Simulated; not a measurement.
# The crystal structure of OsSe₂

OsSe₂ (space group Pa3̄, No. 205); a = 5.936 Å. This is the relaxed structure, by PBEsol.

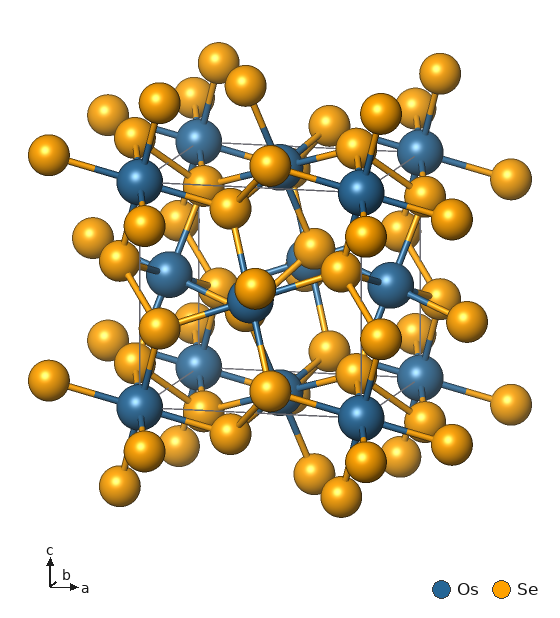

The frame is the conventional cell. Atoms beyond the cell are drawn where they complete the neighbours of those inside.

**How many Se atoms surround each Os, and how are they arranged?** Six Se, at the corners of an octahedron, 2.47 Å away.

**And seen from Se: to which atoms is it bound?** To three Os and one Se.

The run says nothing on whether this crystal structure is the stable one.

Run time: 70 s on 4 threads of Arm Neoverse N1, shared host (cell relaxation, PBEsol, OsSe2, 12 atoms, k-mesh 7×7×7, cutoff 420 eV).
